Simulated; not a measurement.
# What a change does: single-point calculation on WS₂

System: WS₂ (P6₃/mmc, 6 atoms in the cell).
Method of run 1: DFT, r2SCAN, PAW with the program's default frozen-core files, scalar-relativistic; levels at fixed fractional wave vectors of a strained or displaced cell, no spin polarisation.

The structure derives from an entry of the Crystallography Open Database. Text and figures count atoms from 1; the logs count them from 0 in places.

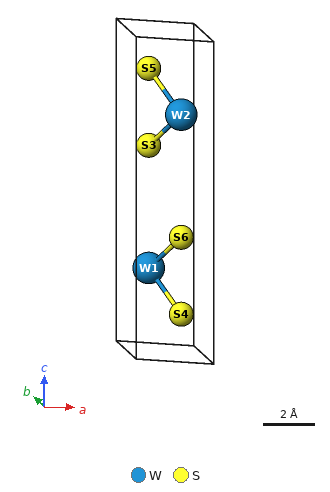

The input geometry (ball-and-stick view of the cell of the calculation, seen slightly off an axis; atoms are numbered from 1 in the order of the input). Near neighbours in the crystal (not all of them lie inside the picture): W has 6 S at 2.41 Å; S has 3 W at 2.41 Å.

## Input file, run 1
```yaml
crystal:
  lattice:
    - [3.18162097127, 0.0, 0.0]
    - [-1.59081048563, 2.75536458634, 0.0]
    - [0.0, 0.0, 13.06370021801]
  atoms:
    - { symbol: W, position: [0.333333333333, 0.666666666667, 0.25] }
    - { symbol: W, position: [0.666666666667, 0.333333333333, 0.75] }
    - { symbol: S, position: [0.333333333333, 0.666666666667, 0.630628837189] }
    - { symbol: S, position: [0.666666666667, 0.333333333333, 0.130628837189] }
    - { symbol: S, position: [0.333333333333, 0.666666666667, 0.869371162811] }
    - { symbol: S, position: [0.666666666667, 0.333333333333, 0.369371162811] }
kpoints:
  mp_grid: { grid: [8, 8, 2] }
scf:
  occupations: { method: fixed }
  convergence: { dr2_threshold: 1.0e-10 }
hamiltonian:
  xc: r2scan
  pseudopotentials: { kind: paw }
output:
  forces: true
  stress: true
  eigenstates:
    kpoints:
      - [0.0, 0.0, 0.0]
      - [-0.343194281, 0.171597136, -6.0e-09]
      - [-0.171597145, -0.171597136, -6.0e-09]
      - [-0.171597145, 0.343194281, -6.0e-09]
      - [-0.666666667, 0.333333333, 0.0]
      - [0.0, 0.0, -0.5]
      - [-0.5, 0.0, 0.0]
      - [-0.5, 0.5, 0.0]
      - [0.0, -0.5, 0.0]
      - [-0.5, 0.0, -0.5]
      - [-0.5, 0.5, -0.5]
      - [0.0, -0.5, -0.5]
  eigenvalues: true
```

Launched with:
```bash
dft run input.yaml --threads 1 --pin off --max-ram 3072MiB --backend cpu --events-out ev --progress --plain --runs-dir out
```

Hardware: 1 thread of Intel Xeon (Sapphire Rapids), 64 GiB of memory available, shared host.

## Output, shortened to warnings, some set-up lines, iterations and results (run 1)
```
Basis set: ecut = 500 eV, 2897 PW (Γ), exchange–correlation on 96×96×384 points (64 copies of the dense FFT grid, shifted against one another)
Symmetry: 24 space group operations
k-points: 20 of 128
Initial density: superposition of atomic densities (neutral atoms: chi_scale 0, normalization atom), corrected by the library's trained network
[...]
SCF iter   1: F=—  HF=-24423.163839 eV  |F-HF|=—  |Δ(HF+E_count)|=         —  Δρ=7.85e-3  dr2=5.65e-2  dr2_τ=1.67e-1  ethr=1.77e-3  ⟨swp⟩=5.0  Hψ=2621  notcnv=0  defer=56
SCF iter   2: F=—  HF=-24423.298305 eV  |F-HF|=—  |Δ(HF+E_count)|=   1.34e-1  Δρ=4.48e-3  dr2=1.39e-2  dr2_τ=2.64e-3  ethr=1.09e-4  ⟨swp⟩=2.3  Hψ=1217  notcnv=0  defer=76
SCF iter   3: F=—  HF=-24423.302340 eV  |F-HF|=—  |Δ(HF+E_count)|=   4.03e-3  Δρ=2.67e-3  dr2=3.36e-3  dr2_τ=3.77e-4  ethr=2.67e-5  ⟨swp⟩=2.1  Hψ=839  notcnv=0  defer=78
SCF iter   4: F=—  HF=-24423.306013 eV  |F-HF|=—  |Δ(HF+E_count)|=   3.67e-3  Δρ=2.09e-4  dr2=5.04e-5  dr2_τ=6.14e-6  ethr=6.46e-6  ⟨swp⟩=2.5  Hψ=1141  notcnv=0  defer=78
SCF iter   5: F=—  HF=-24423.306030 eV  |F-HF|=—  |Δ(HF+E_count)|=   1.66e-5  Δρ=6.53e-5  dr2=1.15e-5  dr2_τ=4.80e-7  ethr=9.69e-8  ⟨swp⟩=2.0  Hψ=936  notcnv=0  defer=69
SCF iter   6: F=—  HF=-24423.306032 eV  |F-HF|=—  |Δ(HF+E_count)|=   2.79e-6  Δρ=1.68e-5  dr2=7.37e-7  dr2_τ=1.79e-8  ethr=2.22e-8  ⟨swp⟩=2.0  Hψ=939  notcnv=0  defer=31
SCF iter   7: F=—  HF=-24423.306034 eV  |F-HF|=—  |Δ(HF+E_count)|=   1.89e-6  Δρ=3.65e-6  dr2=1.42e-8  dr2_τ=1.19e-9  ethr=1.42e-9  ⟨swp⟩=2.0  Hψ=971  notcnv=0  defer=29
SCF iter   8: F=—  HF=-24423.306034 eV  |F-HF|=—  |Δ(HF+E_count)|=   1.28e-8  Δρ=6.24e-7  dr2=4.46e-10  dr2_τ=1.32e-10  ethr=2.72e-11  ⟨swp⟩=2.0  Hψ=972  notcnv=0  defer=29
SCF iter   9: F=-24423.306034 eV  HF=-24423.306034 eV  |F-HF|=1.46e-11  |Δ(HF+E_count)|=  3.49e-10  Δρ=1.60e-7  dr2=2.78e-11  dr2_τ=2.63e-12  ethr=1.00e-12  ⟨swp⟩=11.3  …
SCF 1 converged in 9 iterations: F = -24423.306034 eV  dr2 = 2.78e-11
NSCF: frozen V_eff on 12 k-points
SCF converged after 9 iterations
Free energy (F): -24423.306034 eV
Harris-Foulkes:  -24423.306034 eV  (|F-HF|=1.46e-11)
Internal energy: -24423.306034 eV  (E = F + TS)
E sigma→0 (E₀):  -24423.306034 eV
Fermi energy:    10.267661 eV
--- Per-component energies (eV) ---
  E_band       = -475.009948
  E_kinetic    = 1332.616079
  E_local      = -4051.262464  (includes V_loc(G=0)·N_el)
  E_nonlocal   = 115.463882
  E_hartree    = 1635.185690
  E_xc         = -866.385765
  E_vxc        = -899.656182  (∫ρ·V_xc dr)
  E_paw        = -19624.362036  (= ΣΔE_a)
  E_vpaw       = -287.144649  (= ΣTr[D̂ρ^β])
  E_aug_tail   = -0.000096  (compensation charges beyond the density's cutoff)
  E_vtau       = 44.602183  (kinetic-family band-sum trace: ∫τ·v_τ [+ j·A + Jᵃ·Aᵃ] dr)
  E_ewald      = -2962.946359
  E_core_change = -1.614965  (= ΣΔE_core)
  E_smearing   = -0.000000  (= −TS)
  E_closure    = 0.000000  (closes the sum)
  Σ components = -24423.306034   (vs F -24423.306034, Δ=0.00e0)
--- Forces (eV/Å), atoms counted from 1 ---
  atom   1  W     -0.00000000    -0.00000000    -0.00000000
  atom   2  W      0.00000000     0.00000000     0.00000000
  atom   3  S     -0.00000000    -0.00000000    -0.00093692
  atom   4  S      0.00000000     0.00000000    -0.00093692
  atom   5  S     -0.00000000    -0.00000000     0.00093692
  atom   6  S      0.00000000     0.00000000     0.00093692
  max |Σ_I F_I| component: 8.10e-18 eV/Å
--- Stress (GPa, compression-positive) ---
        0.004591      -0.000000       0.000000
       -0.000000       0.004591       0.000000
        0.000000       0.000000       0.018813
  P = ⅓ Tr σ = 0.0093 GPa (0.093 kbar)
```

For run 2 the input was changed thus:
```diff
-    - [3.18162097127, 0.0, 0.0]
-    - [-1.59081048563, 2.75536458634, 0.0]
-    - [0.0, 0.0, 13.06370021801]
+    - [3.14980476156, 0.0, 0.0]
+    - [-1.57490238078, 2.72781094047, 0.0]
+    - [0.0, 0.0, 13.13205235547]
-    - { symbol: S, position: [0.333333333333, 0.666666666667, 0.630628837189] }
-    - { symbol: S, position: [0.666666666667, 0.333333333333, 0.130628837189] }
-    - { symbol: S, position: [0.333333333333, 0.666666666667, 0.869371162811] }
-    - { symbol: S, position: [0.666666666667, 0.333333333333, 0.369371162811] }
+    - { symbol: S, position: [0.333333333333, 0.666666666667, 0.630410195903] }
+    - { symbol: S, position: [0.666666666667, 0.333333333333, 0.130410195903] }
+    - { symbol: S, position: [0.333333333333, 0.666666666667, 0.869589804097] }
+    - { symbol: S, position: [0.666666666667, 0.333333333333, 0.369589804097] }
```

Predict how the results change.

With the same functional and potentials, run 2 lies 3.6 meV per atom higher. The gap on the mesh goes from 1.51 to 1.58 eV. The pressure goes from 0.01 to 2.02 GPa. The volume per atom goes from 19.09 to 18.81 Å³. The number of SCF iterations is the same. The plane waves at Γ go from 2897 to 2867.

## Output, shortened to warnings, some set-up lines, iterations and results (run 2)
```
Basis set: ecut = 500 eV, 2867 PW (Γ), exchange–correlation on 96×96×384 points (64 copies of the dense FFT grid, shifted against one another)
Symmetry: 24 space group operations
k-points: 20 of 128
Initial density: superposition of atomic densities (neutral atoms: chi_scale 0, normalization atom), corrected by the library's trained network
[...]
SCF iter   1: F=—  HF=-24423.136483 eV  |F-HF|=—  |Δ(HF+E_count)|=         —  Δρ=8.15e-3  dr2=6.51e-2  dr2_τ=1.76e-1  ethr=1.77e-3  ⟨swp⟩=5.0  Hψ=2617  notcnv=0  defer=59
SCF iter   2: F=—  HF=-24423.276390 eV  |F-HF|=—  |Δ(HF+E_count)|=   1.40e-1  Δρ=4.62e-3  dr2=1.42e-2  dr2_τ=2.99e-3  ethr=1.25e-4  ⟨swp⟩=2.3  Hψ=1217  notcnv=0  defer=78
SCF iter   3: F=—  HF=-24423.280712 eV  |F-HF|=—  |Δ(HF+E_count)|=   4.32e-3  Δρ=2.79e-3  dr2=3.48e-3  dr2_τ=3.77e-4  ethr=2.73e-5  ⟨swp⟩=2.2  Hψ=851  notcnv=0  defer=78
SCF iter   4: F=—  HF=-24423.284662 eV  |F-HF|=—  |Δ(HF+E_count)|=   3.95e-3  Δρ=2.07e-4  dr2=4.35e-5  dr2_τ=5.96e-6  ethr=6.70e-6  ⟨swp⟩=2.5  Hψ=1150  notcnv=0  defer=78
SCF iter   5: F=—  HF=-24423.284677 eV  |F-HF|=—  |Δ(HF+E_count)|=   1.47e-5  Δρ=6.37e-5  dr2=9.67e-6  dr2_τ=4.45e-7  ethr=8.37e-8  ⟨swp⟩=2.0  Hψ=920  notcnv=0  defer=70
SCF iter   6: F=—  HF=-24423.284679 eV  |F-HF|=—  |Δ(HF+E_count)|=   2.52e-6  Δρ=1.68e-5  dr2=7.20e-7  dr2_τ=1.40e-8  ethr=1.86e-8  ⟨swp⟩=2.0  Hψ=961  notcnv=0  defer=33
SCF iter   7: F=—  HF=-24423.284677 eV  |F-HF|=—  |Δ(HF+E_count)|=   2.30e-6  Δρ=4.50e-6  dr2=2.20e-8  dr2_τ=2.87e-9  ethr=1.38e-9  ⟨swp⟩=2.0  Hψ=972  notcnv=0  defer=30
SCF iter   8: F=—  HF=-24423.284677 eV  |F-HF|=—  |Δ(HF+E_count)|=   1.53e-8  Δρ=8.51e-7  dr2=8.97e-10  dr2_τ=3.50e-10  ethr=4.24e-11  ⟨swp⟩=2.0  Hψ=970  notcnv=0  defer=30
SCF iter   9: F=-24423.284677 eV  HF=-24423.284677 eV  |F-HF|=1.46e-11  |Δ(HF+E_count)|=  4.33e-10  Δρ=1.94e-7  dr2=4.00e-11  dr2_τ=1.87e-12  ethr=1.00e-12  ⟨swp⟩=11.8  …
SCF 1 converged in 9 iterations: F = -24423.284677 eV  dr2 = 4.00e-11
NSCF: frozen V_eff on 12 k-points
SCF converged after 9 iterations
Free energy (F): -24423.284677 eV
Harris-Foulkes:  -24423.284677 eV  (|F-HF|=1.46e-11)
Internal energy: -24423.284677 eV  (E = F + TS)
E sigma→0 (E₀):  -24423.284677 eV
Fermi energy:    10.384631 eV
--- Per-component energies (eV) ---
  E_band       = -463.827780
  E_kinetic    = 1335.013596
  E_local      = -4077.371167  (includes V_loc(G=0)·N_el)
  E_nonlocal   = 115.548557
  E_hartree    = 1653.278289
  E_xc         = -867.299412
  E_vxc        = -900.954421  (∫ρ·V_xc dr)
  E_paw        = -19624.487414  (= ΣΔE_a)
  E_vpaw       = -287.270175  (= ΣTr[D̂ρ^β])
  E_aug_tail   = -0.000096  (compensation charges beyond the density's cutoff)
  E_vtau       = 44.649042  (kinetic-family band-sum trace: ∫τ·v_τ [+ j·A + Jᵃ·Aᵃ] dr)
  E_ewald      = -2956.352064
  E_core_change = -1.614965  (= ΣΔE_core)
  E_smearing   = -0.000000  (= −TS)
  E_closure    = 0.000000  (closes the sum)
  Σ components = -24423.284677   (vs F -24423.284677, Δ=0.00e0)
--- Forces (eV/Å), atoms counted from 1 ---
  atom   1  W     -0.00000000     0.00000000    -0.00000000
  atom   2  W     -0.00000000    -0.00000000     0.00000000
  atom   3  S      0.00000000     0.00000000     0.00026274
  atom   4  S      0.00000000    -0.00000000     0.00026274
  atom   5  S      0.00000000     0.00000000    -0.00026274
  atom   6  S      0.00000000    -0.00000000    -0.00026274
  max |Σ_I F_I| component: 1.62e-17 eV/Å
--- Stress (GPa, compression-positive) ---
        3.028092       0.000000      -0.000000
        0.000000       3.028092       0.000000
       -0.000000       0.000000      -0.008026
  P = ⅓ Tr σ = 2.0161 GPa (20.161 kbar)
```

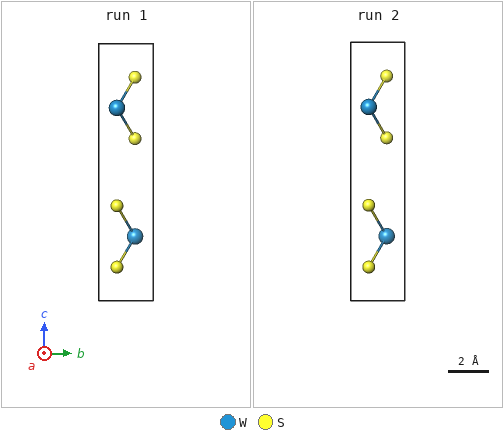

The two input geometries at one scale (ball-and-stick view of the cell of the calculation, along the a axis). The atoms keep their places relative to the cell (all moves are under 0.005 Å). Cell: a = b 3.182 → 3.150 Å (−1.0 %), c 13.064 → 13.132 Å (+0.5 %). Volume −1.5 %. Among the contacts that change: S–W 2.410 → 2.403 Å.

## The two runs side by side

| quantity | run 1 | run 2 |
| --- | --- | --- |
| outcome | converged | converged |
| free energy per atom (eV) | −4070.5510 | −4070.5474 |
| gap on the mesh (eV) | 1.51 | 1.58 |
| pressure (GPa) | 0.01 | 2.02 |
| volume per atom (Å³) | 19.09 | 18.81 |
| largest force (eV/Å) | 0.001 | 0.000 |
| SCF iterations | 9 | 9 |
| irreducible k-points | 20 | 20 |
| plane waves at Γ | 2897 | 2867 |
| wall time (shared host) | 12 s | 11 s |

For both runs: Spin–orbit coupling is left out, which matters for W.
